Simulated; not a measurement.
# P: a listed cell, distorted in several ways

How do energy, forces, pressure and gap of P change under moves of single atoms, further strains and shifts, distortions that keep the symmetry, other functionals? Each case is one self-consistent run.

Method: DFT PBE, scalar-relativistic, plane waves, PAW.

### Step 1. The system as given

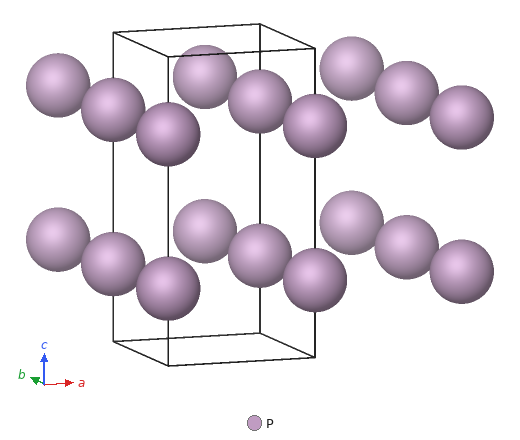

The starting structure, seen slightly off an axis (phosphorus pink). 2×2×1 cells are drawn. Atoms on the faces are drawn again on the opposite ones.

Cell or atoms stand a little off a more symmetric structure (Pm-3m at a tolerance of 0.3 Å), so results at this geometry aren't those of that ideal crystal.

Coordinates:

```cif
data_structure
_symmetry_space_group_name_H-M 'P 1'
_symmetry_Int_Tables_number 1
_cell_length_a 2.4247
_cell_length_b 2.4385
_cell_length_c 4.8525
_cell_angle_alpha 90.000
_cell_angle_beta 90.240
_cell_angle_gamma 90.000
_cell_volume 28.69
loop_
_atom_site_label
_atom_site_type_symbol
_atom_site_fract_x
_atom_site_fract_y
_atom_site_fract_z
_atom_site_occupancy
P1 P 0.00000 0.00000 0.25057 1
P2 P 0.00000 0.00000 0.74943 1
```

The structure comes from the Materials Project (structure only).

### Step 2. A change within the space group

What differs from the listed cell: strain xx, yy, zz, yz, xz, xy = +4.1, +5.3, -4.3, +0.0, +2.7, +0.0 %; atoms moved by 0.03 Å root mean square, at most 0.03 Å.

Input file input.yaml:

```yaml
crystal:
  lattice:
    - [2.5238398537, 0.0, 0.0652000247]
    - [0.0, 2.5688016916, 0.0]
    - [0.1093367991, 0.0, 4.6440084169]
  atoms:
    - { symbol: P, position: [1.0117111104, 0.0, 0.2525938124] }
    - { symbol: P, position: [-0.0117111104, 0.0, 0.7474061876] }
basis:
  ecutwfc: 420
kpoints:
  mp_grid: { grid: [18, 18, 10] }
hamiltonian:
  xc: pbe
scf:
  occupations: { method: gaussian, width: 0.1 }
output:
  forces: true
  stress: true
  eigenvalues: true
  populations: true
```

The run is started by

```console
$ dft run input.yaml --threads 1 --pin off --max-ram 1331MiB --backend cpu --events-out ev --progress --plain --runs-dir out
```

What it wrote (excerpt; [...] marks lines left out):

```text
Warning: RAYON_NUM_THREADS=1 ignored (pool sized by the plan → 1); use --threads N
[...]
Pseudopotentials: kind: paw
Pseudopotential: P, paw, valence charge 5, recommended cutoff 420 eV (normal), P.paw
Functional definition: PBE
[...]
Crystal: 2 atoms, lattice volume = 30.090 Å³
Basis set: ecut = 420 eV, 589 PW (Γ), exchange–correlation on 36×36×64 points (8 copies of the dense FFT grid, shifted against one another)
Bands: 9, of which v1, the nominal top of the filled ones, is band 5 counted from 1 (4 counted from 0)
Symmetry: 4 space group operations
Space group: P2/m (ITA 10), of the structure as read, at distance tolerance 3.1e-5 Å
k-points: 920 of 3240
[...]
SCF iter   1: F=—  HF=-1511.020613 eV  |F-HF|=—  |Δ(HF+E_count)|=         —  Δρ=1.87e-3  dr2=5.56e-4  ethr=1.77e-3  ⟨swp⟩=6.5  Hψ=70200  notcnv=0
[...]
SCF iter   7: F=-1511.020688 eV  HF=-1511.020688 eV  |F-HF|=2.14e-9  |Δ(HF+E_count)|=   5.08e-8  Δρ=3.43e-6  dr2=3.57e-9  ethr=1.00e-9  ⟨swp⟩=6.3  Hψ=42927  notcnv=0
[...]
SCF converged after 7 iterations
Free energy (F): -1511.020688 eV
[...]
E sigma→0 (E₀):  -1511.018968 eV
Entropy (-TS):   -0.003441 eV (-1.721 meV/atom)
Fermi energy:    10.491196 eV
[...]
--- Forces (eV/Å), atoms counted from 1 ---
  atom   1  P     -0.06488659    -0.00000000    -0.10706719
  atom   2  P      0.06488659     0.00000000     0.10706719
[...]
--- Stress (GPa, compression-positive) ---
       -6.717721       0.000000      -3.163342
        0.000000      -9.744613       0.000000
       -3.163342       0.000000      13.458222
  P = ⅓ Tr σ = -1.0014 GPa (-10.014 kbar)
--- Band table (eV; the first three rows and the last of 920) ---
  k-point 0: bands = ["-5.7320", "-0.3098", "1.9909", "13.7631", "14.4338", "16.6839", "17.3195", "17.4140", "18.0083"]
[...]
--- Löwdin populations: 2 sites ---
  site symbol       q [e]
     0      P      4.9183
     1      P      4.9183
  spilling = 0.016334 (of n_electrons = 10.000000)
```

Run time: 32 s. Hardware: 1 thread of an x86-64 CPU, shared host; peak memory 0.53 GiB.

By site:

```tsv
atom	Löwdin electrons
P1	4.92
P2	4.92
```

The Löwdin counts miss 0.16 of the 10 electrons, which the atomic orbitals do not span, so they are no charges.

### Step 3. Functional and cell changed: r2SCAN

What differs from the listed cell: strain xx, yy, zz, yz, xz, xy = -1.1, -1.8, +1.6, +0.0, -0.2, +0.0 %; atoms moved by 0.10 Å root mean square, at most 0.10 Å.

Input file input.yaml:

```yaml
crystal:
  lattice:
    - [2.3976830191, 0.0, -0.0051403515]
    - [0.0, 2.3954462282, 0.0]
    - [-0.0303753177, 0.0, 4.9281739181]
  atoms:
    - { symbol: P, position: [0.998630505, 0.0, 0.2299751009] }
    - { symbol: P, position: [0.001369495, 0.0, 0.7700248991] }
basis:
  ecutwfc: 500
kpoints:
  mp_grid: { grid: [18, 18, 10] }
hamiltonian:
  xc: r2scan
scf:
  occupations: { method: gaussian, width: 0.1 }
output:
  forces: true
  stress: true
  eigenvalues: true
```

The run is started by

```console
$ dft run input.yaml --threads 1 --pin off --max-ram 1331MiB --backend cpu --events-out ev --progress --plain --runs-dir out
```

What it wrote (excerpt; [...] marks lines left out):

```text
Warning: RAYON_NUM_THREADS=1 ignored (pool sized by the plan → 1); use --threads N
[...]
Pseudopotentials: kind: paw
Pseudopotential: P, paw, valence charge 5, recommended cutoff 500 eV (meta_gga), P.paw
Functional definition: r2SCAN
[...]
Crystal: 2 atoms, lattice volume = 28.305 Å³
Basis set: ecut = 500 eV, 723 PW (Γ), exchange–correlation on 72×72×144 points (64 copies of the dense FFT grid, shifted against one another)
Bands: 9, of which v1, the nominal top of the filled ones, is band 5 counted from 1 (4 counted from 0)
Symmetry: 4 space group operations
Space group: P2/m (ITA 10), of the structure as read, at distance tolerance 3.0e-5 Å
k-points: 920 of 3240
[...]
SCF iter   1: F=—  HF=-1517.923277 eV  |F-HF|=—  |Δ(HF+E_count)|=         —  Δρ=6.80e-3  dr2=1.13e-2  dr2_τ=1.66e-2  ethr=1.77e-3  ⟨swp⟩=6.1  Hψ=70370  notcnv=0
[...]
SCF iter   7: F=-1517.975689 eV  HF=-1517.975689 eV  |F-HF|=7.94e-11  |Δ(HF+E_count)|=   3.45e-8  Δρ=1.66e-6  dr2=7.86e-10  dr2_τ=2.18e-11  ethr=1.00e-9  ⟨swp⟩=6.3  Hψ=43201  notcnv=0
[...]
SCF converged after 7 iterations
Free energy (F): -1517.975689 eV
[...]
E sigma→0 (E₀):  -1517.974291 eV
Entropy (-TS):   -0.002797 eV (-1.398 meV/atom)
Fermi energy:    11.481506 eV
[...]
--- Forces (eV/Å), atoms counted from 1 ---
  atom   1  P      0.02424917     0.00000000     0.45038410
  atom   2  P     -0.02424917    -0.00000000    -0.45038410
[...]
--- Stress (GPa, compression-positive) ---
        7.873874       0.000000       0.689064
        0.000000       8.213048      -0.000000
        0.689064      -0.000000       2.186173
  P = ⅓ Tr σ = 6.0910 GPa (60.910 kbar)
--- Band table (eV; the first three rows and the last of 920) ---
  k-point 0: bands = ["-6.4001", "-1.8325", "2.2054", "16.2746", "17.1727", "17.2137", "18.1136", "18.4881", "20.2843"]
[...]
```

It took 56 s on 1 thread of an x86-64 CPU, shared host; peak memory 0.63 GiB.

### Step 4. A change within the space group

What differs from the listed cell: strain xx, yy, zz, yz, xz, xy = +0.3, -7.3, -2.8, +0.0, -1.9, +0.0 %; atoms moved by 0.06 Å root mean square, at most 0.06 Å.

Input file input.yaml:

```yaml
crystal:
  lattice:
    - [2.4317257244, 0.0, -0.0460206942]
    - [0.0, 2.2613999513, 0.0]
    - [-0.1124725515, 0.0, 4.716125432]
  atoms:
    - { symbol: P, position: [0.9952614877, 0.0, 0.2627007396] }
    - { symbol: P, position: [0.0047385123, 0.0, 0.7372992604] }
basis:
  ecutwfc: 420
kpoints:
  mp_grid: { grid: [18, 18, 10] }
hamiltonian:
  xc: pbe
scf:
  occupations: { method: gaussian, width: 0.1 }
output:
  forces: true
  stress: true
  eigenvalues: true
```

The run is started by

```console
$ dft run input.yaml --threads 1 --pin off --max-ram 1331MiB --backend cpu --events-out ev --progress --plain --runs-dir out
```

What it wrote (excerpt; [...] marks lines left out):

```text
Warning: RAYON_NUM_THREADS=1 ignored (pool sized by the plan → 1); use --threads N
[...]
Pseudopotentials: kind: paw
Pseudopotential: P, paw, valence charge 5, recommended cutoff 420 eV (normal), P.paw
Functional definition: PBE
[...]
Crystal: 2 atoms, lattice volume = 25.923 Å³
Basis set: ecut = 420 eV, 507 PW (Γ), exchange–correlation on 36×32×64 points (8 copies of the dense FFT grid, shifted against one another)
Bands: 9, of which v1, the nominal top of the filled ones, is band 5 counted from 1 (4 counted from 0)
Symmetry: 4 space group operations
Space group: P2/m (ITA 10), of the structure as read, at distance tolerance 3.0e-5 Å
k-points: 920 of 3240
[...]
SCF iter   1: F=—  HF=-1510.871596 eV  |F-HF|=—  |Δ(HF+E_count)|=         —  Δρ=4.24e-3  dr2=4.10e-3  ethr=1.77e-3  ⟨swp⟩=5.8  Hψ=66884  notcnv=0
[...]
SCF iter   6: F=-1510.870871 eV  HF=-1510.870871 eV  |F-HF|=2.98e-9  |Δ(HF+E_count)|=   2.14e-8  Δρ=8.39e-6  dr2=1.27e-8  ethr=1.00e-9  ⟨swp⟩=6.4  Hψ=43637  notcnv=0
[...]
SCF converged after 6 iterations
Free energy (F): -1510.870871 eV
[...]
E sigma→0 (E₀):  -1510.869761 eV
Entropy (-TS):   -0.002219 eV (-1.109 meV/atom)
Fermi energy:    12.992790 eV
[...]
--- Forces (eV/Å), atoms counted from 1 ---
  atom   1  P      0.01221741    -0.00000000    -0.76306749
  atom   2  P     -0.01221741     0.00000000     0.76306749
[...]
--- Stress (GPa, compression-positive) ---
        9.487475       0.000000       2.582784
        0.000000      34.367608       0.000000
        2.582784       0.000000      19.305936
  P = ⅓ Tr σ = 21.0537 GPa (210.537 kbar)
--- Band table (eV; the first three rows and the last of 920) ---
  k-point 0: bands = ["-4.9385", "0.0355", "3.2127", "16.9578", "18.4774", "18.9402", "19.6942", "20.2781", "20.3835"]
[...]
```

Wall time 26 s (1 thread of an x86-64 CPU, shared host); peak memory 0.51 GiB.

### Step 5. A change within the space group

What differs from the listed cell: strain xx, yy, zz, yz, xz, xy = +0.3, -1.6, -0.5, +0.0, +0.2, +0.0 %; atoms moved by 0.15 Å root mean square, at most 0.15 Å.

Input file input.yaml:

```yaml
crystal:
  lattice:
    - [2.4314347611, 0.0, 0.004509931]
    - [0.0, 2.3996892794, 0.0]
    - [-0.0113454121, 0.0, 4.8298798247]
  atoms:
    - { symbol: P, position: [0.9613521285, 0.0, 0.2746313767] }
    - { symbol: P, position: [0.0386478715, 0.0, 0.7253686233] }
basis:
  ecutwfc: 420
kpoints:
  mp_grid: { grid: [18, 18, 10] }
hamiltonian:
  xc: pbe
scf:
  occupations: { method: gaussian, width: 0.1 }
output:
  forces: true
  stress: true
  eigenvalues: true
```

The run is started by

```console
$ dft run input.yaml --threads 1 --pin off --max-ram 1331MiB --backend cpu --events-out ev --progress --plain --runs-dir out
```

What it wrote (excerpt; [...] marks lines left out):

```text
Warning: RAYON_NUM_THREADS=1 ignored (pool sized by the plan → 1); use --threads N
[...]
Pseudopotentials: kind: paw
Pseudopotential: P, paw, valence charge 5, recommended cutoff 420 eV (normal), P.paw
Functional definition: PBE
[...]
Crystal: 2 atoms, lattice volume = 28.181 Å³
Basis set: ecut = 420 eV, 529 PW (Γ), exchange–correlation on 36×36×72 points (8 copies of the dense FFT grid, shifted against one another)
Bands: 9, of which v1, the nominal top of the filled ones, is band 5 counted from 1 (4 counted from 0)
Symmetry: 4 space group operations
Space group: P2/m (ITA 10), of the structure as read, at distance tolerance 3.0e-5 Å
k-points: 920 of 3240
[...]
SCF iter   1: F=—  HF=-1511.020219 eV  |F-HF|=—  |Δ(HF+E_count)|=         —  Δρ=4.29e-3  dr2=1.00e-2  ethr=1.77e-3  ⟨swp⟩=6.0  Hψ=69596  notcnv=0
[...]
SCF iter   7: F=-1511.017614 eV  HF=-1511.017614 eV  |F-HF|=2.86e-10  |Δ(HF+E_count)|=   2.41e-8  Δρ=8.15e-7  dr2=4.01e-10  ethr=1.00e-9  ⟨swp⟩=6.4  Hψ=41745  notcnv=0
[...]
SCF converged after 7 iterations
Free energy (F): -1511.017614 eV
[...]
E sigma→0 (E₀):  -1511.016424 eV
Entropy (-TS):   -0.002381 eV (-1.190 meV/atom)
Fermi energy:    11.571426 eV
[...]
--- Forces (eV/Å), atoms counted from 1 ---
  atom   1  P      0.27735798     0.00000000    -1.12824288
  atom   2  P     -0.27735798    -0.00000000     1.12824288
[...]
--- Stress (GPa, compression-positive) ---
        5.492089       0.000000      -0.516710
        0.000000      10.316828      -0.000000
       -0.516710      -0.000000      14.701532
  P = ⅓ Tr σ = 10.1701 GPa (101.701 kbar)
--- Band table (eV; the first three rows and the last of 920) ---
  k-point 0: bands = ["-5.5984", "-0.7380", "2.6940", "16.2437", "16.7530", "16.9218", "17.7310", "18.0764", "19.6839"]
[...]
```

Run time: 30 s. Hardware: 1 thread of an x86-64 CPU, shared host; peak memory 0.53 GiB.

### Step 6. A single atom displaced

The change: atom 1 (P) moved by 0.09 Å.

Input file input.yaml:

```yaml
crystal:
  lattice:
    - [2.4246941115, 0.0, 0.0]
    - [0.0, 2.4385351442, 0.0]
    - [-0.0203144631, 0.0, 4.8524328982]
  atoms:
    - { symbol: P, position: [0.9782577567, -0.0297924761, 0.249185646] }
    - { symbol: P, position: [3.0e-08, 0.0, 0.74942536] }
basis:
  ecutwfc: 420
kpoints:
  mp_grid: { grid: [18, 18, 10] }
hamiltonian:
  xc: pbe
scf:
  occupations: { method: gaussian, width: 0.1 }
output:
  forces: true
  stress: true
  eigenvalues: true
```

The run is started by

```console
$ dft run input.yaml --threads 1 --pin off --max-ram 1331MiB --backend cpu --events-out ev --progress --plain --runs-dir out
```

What it wrote (excerpt; [...] marks lines left out):

```text
Warning: RAYON_NUM_THREADS=1 ignored (pool sized by the plan → 1); use --threads N
[...]
Pseudopotentials: kind: paw
Pseudopotential: P, paw, valence charge 5, recommended cutoff 420 eV (normal), P.paw
Functional definition: PBE
[...]
Crystal: 2 atoms, lattice volume = 28.691 Å³
Basis set: ecut = 420 eV, 545 PW (Γ), exchange–correlation on 36×36×72 points (8 copies of the dense FFT grid, shifted against one another)
Bands: 9, of which v1, the nominal top of the filled ones, is band 5 counted from 1 (4 counted from 0)
Symmetry: 2 space group operations
Space group: P-1 (ITA 2), of the structure as read, at distance tolerance 3.1e-5 Å
k-points: 1624 of 3240
[...]
SCF iter   1: F=—  HF=-1511.147837 eV  |F-HF|=—  |Δ(HF+E_count)|=         —  Δρ=2.31e-3  dr2=1.04e-3  ethr=1.77e-3  ⟨swp⟩=6.1  Hψ=120166  notcnv=0
[...]
SCF iter   6: F=-1511.147693 eV  HF=-1511.147693 eV  |F-HF|=8.34e-8  |Δ(HF+E_count)|=   1.44e-7  Δρ=9.34e-6  dr2=9.71e-8  ethr=1.00e-9  ⟨swp⟩=4.9  Hψ=76179  notcnv=0
[...]
SCF converged after 6 iterations
Free energy (F): -1511.147693 eV
[...]
E sigma→0 (E₀):  -1511.145897 eV
Entropy (-TS):   -0.003593 eV (-1.796 meV/atom)
Fermi energy:    11.232373 eV
[...]
--- Forces (eV/Å), atoms counted from 1 ---
  atom   1  P      0.08997081     0.12091566     0.00261807
  atom   2  P     -0.08997081    -0.12091566    -0.00261807
[...]
--- Stress (GPa, compression-positive) ---
        4.103272      -0.152643       0.244523
       -0.152643       3.206192      -0.000719
        0.244523      -0.000719       0.420020
  P = ⅓ Tr σ = 2.5765 GPa (25.765 kbar)
--- Band table (eV; the first three rows and the last of 1624) ---
  k-point 0: bands = ["-5.3963", "-0.9677", "2.4544", "16.2181", "16.4024", "16.4598", "17.8928", "17.9735", "19.1517"]
[...]
```

Wall time 50 s (1 thread of an x86-64 CPU, shared host); peak memory 0.71 GiB.

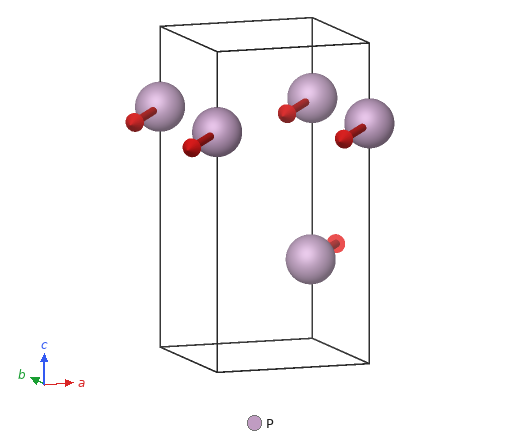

The distorted cell with the forces as red arrows; the longest stands for 0.15 eV/Å.

### Step 7. A single atom displaced

Against the listed cell: atom 2 (P) moved by 0.05 Å.

Edit input.yaml of step 6 so:

```diff
@@ -6,4 +6,4 @@
   atoms:
-    - { symbol: P, position: [0.9782577567, -0.0297924761, 0.249185646] }
-    - { symbol: P, position: [3.0e-08, 0.0, 0.74942536] }
+    - { symbol: P, position: [0.99999997, 0.0, 0.25057464] }
+    - { symbol: P, position: [0.0173442506, -0.0020545121, 0.7525969649] }
 basis:
```

The run is started by

```console
$ dft run input.yaml --threads 1 --pin off --max-ram 1331MiB --backend cpu --events-out ev --progress --plain --runs-dir out
```

What it wrote (excerpt; [...] marks lines left out):

```text
Warning: RAYON_NUM_THREADS=1 ignored (pool sized by the plan → 1); use --threads N
[...]
Pseudopotentials: kind: paw
Pseudopotential: P, paw, valence charge 5, recommended cutoff 420 eV (normal), P.paw
Functional definition: PBE
[...]
Crystal: 2 atoms, lattice volume = 28.691 Å³
Basis set: ecut = 420 eV, 545 PW (Γ), exchange–correlation on 36×36×72 points (8 copies of the dense FFT grid, shifted against one another)
Bands: 9, of which v1, the nominal top of the filled ones, is band 5 counted from 1 (4 counted from 0)
Symmetry: 2 space group operations
Space group: P-1 (ITA 2), of the structure as read, at distance tolerance 3.1e-5 Å
k-points: 1624 of 3240
[...]
SCF iter   1: F=—  HF=-1511.153007 eV  |F-HF|=—  |Δ(HF+E_count)|=         —  Δρ=2.29e-3  dr2=1.05e-3  ethr=1.77e-3  ⟨swp⟩=6.1  Hψ=118917  notcnv=0
[...]
SCF iter   6: F=-1511.152857 eV  HF=-1511.152858 eV  |F-HF|=4.67e-8  |Δ(HF+E_count)|=   1.05e-7  Δρ=7.12e-6  dr2=5.47e-8  ethr=1.00e-9  ⟨swp⟩=4.5  Hψ=74232  notcnv=0
[...]
SCF converged after 6 iterations
Free energy (F): -1511.152857 eV
[...]
E sigma→0 (E₀):  -1511.150995 eV
Entropy (-TS):   -0.003725 eV (-1.862 meV/atom)
Fermi energy:    11.229215 eV
[...]
--- Forces (eV/Å), atoms counted from 1 ---
  atom   1  P      0.07125071    -0.00827502     0.00974549
  atom   2  P     -0.07125071     0.00827502    -0.00974549
[...]
--- Stress (GPa, compression-positive) ---
        4.084840       0.008749       0.255413
        0.008749       3.201450      -0.001153
        0.255413      -0.001153       0.430786
  P = ⅓ Tr σ = 2.5724 GPa (25.724 kbar)
--- Band table (eV; the first three rows and the last of 1624) ---
  k-point 0: bands = ["-5.3980", "-0.9673", "2.4513", "16.2065", "16.4094", "16.4577", "17.9275", "17.9794", "19.1171"]
[...]
```

Wall time 55 s (1 thread of an x86-64 CPU, shared host); peak memory 0.71 GiB.

### Step 8. One atom moved

The change: atom 1 (P) moved by 0.09 Å.

Edit input.yaml of step 7 so:

```diff
@@ -6,4 +6,4 @@
   atoms:
-    - { symbol: P, position: [0.99999997, 0.0, 0.25057464] }
-    - { symbol: P, position: [0.0173442506, -0.0020545121, 0.7525969649] }
+    - { symbol: P, position: [1.0102177201, 0.0242399623, 0.263615521] }
+    - { symbol: P, position: [3.0e-08, 0.0, 0.74942536] }
 basis:
```

The run is started by

```console
$ dft run input.yaml --threads 1 --pin off --max-ram 1331MiB --backend cpu --events-out ev --progress --plain --runs-dir out
```

What it wrote (excerpt; [...] marks lines left out):

```text
Warning: RAYON_NUM_THREADS=1 ignored (pool sized by the plan → 1); use --threads N
[...]
Pseudopotentials: kind: paw
Pseudopotential: P, paw, valence charge 5, recommended cutoff 420 eV (normal), P.paw
Functional definition: PBE
[...]
Crystal: 2 atoms, lattice volume = 28.691 Å³
Basis set: ecut = 420 eV, 545 PW (Γ), exchange–correlation on 36×36×72 points (8 copies of the dense FFT grid, shifted against one another)
Bands: 9, of which v1, the nominal top of the filled ones, is band 5 counted from 1 (4 counted from 0)
Symmetry: 2 space group operations
Space group: P-1 (ITA 2), of the structure as read, at distance tolerance 3.1e-5 Å
k-points: 1624 of 3240
[...]
SCF iter   1: F=—  HF=-1511.148460 eV  |F-HF|=—  |Δ(HF+E_count)|=         —  Δρ=2.55e-3  dr2=2.18e-3  ethr=1.77e-3  ⟨swp⟩=6.1  Hψ=120095  notcnv=0
[...]
SCF iter   6: F=-1511.148014 eV  HF=-1511.148014 eV  |F-HF|=4.30e-9  |Δ(HF+E_count)|=   3.44e-8  Δρ=3.18e-6  dr2=6.66e-9  ethr=1.00e-9  ⟨swp⟩=6.0  Hψ=71104  notcnv=0
[...]
SCF converged after 6 iterations
Free energy (F): -1511.148014 eV
[...]
E sigma→0 (E₀):  -1511.146487 eV
Entropy (-TS):   -0.003054 eV (-1.527 meV/atom)
Fermi energy:    11.226107 eV
[...]
--- Forces (eV/Å), atoms counted from 1 ---
  atom   1  P     -0.04424949    -0.10037661    -0.10923337
  atom   2  P      0.04424949     0.10037661     0.10923337
[...]
--- Stress (GPa, compression-positive) ---
        4.166747      -0.069042       0.324915
       -0.069042       3.040155       0.100762
        0.324915       0.100762       1.575162
  P = ⅓ Tr σ = 2.9274 GPa (29.274 kbar)
--- Band table (eV; the first three rows and the last of 1624) ---
  k-point 0: bands = ["-5.4222", "-0.9622", "2.4610", "16.1909", "16.4101", "16.4483", "17.8865", "17.9668", "19.1469"]
[...]
```

It took 49 s on 1 thread of an x86-64 CPU, shared host; peak memory 0.71 GiB.

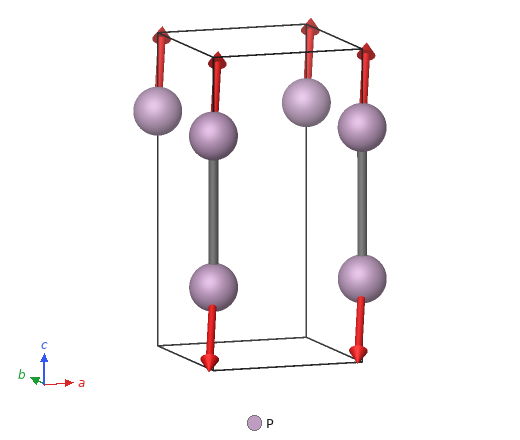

The distorted cell with the forces as red arrows; the longest stands for 0.15 eV/Å.

### Step 9. Summary of results

```
step                                 case  energy (meV/atom)  pressure (GPa)  largest force (eV/Å)  gap on the mesh (eV)
   2      a change within the space group               +0.0            -1.0                  0.13                  0.00
   3  functional and cell changed: r2SCAN                n/a             6.1                  0.45                  0.00
   4      a change within the space group              +74.6            21.1                  0.76                  0.00
   5      a change within the space group               +1.3            10.2                  1.16                  0.00
   6              a single atom displaced              -63.5             2.6                  0.15                  0.00
   7              a single atom displaced              -66.0             2.6                  0.07                  0.00
   8                       one atom moved              -63.8             2.9                  0.15                  0.00
```

Energies are counted from step 2, with the smearing taken to zero. Other atoms or functionals have another zero of energy (n/a). A gap of 0.00 means none on the mesh at this level.

Among the distorted cells of the listed formula and level the largest force, 1.16 eV/Å, comes in step 5, shared by 2 atoms. The pressure is 21.1 GPa in the smallest cell and -1.0 GPa in the largest; between them shape and moved atoms count too. The distorted cells of the listed formula and level show no gap on the mesh.
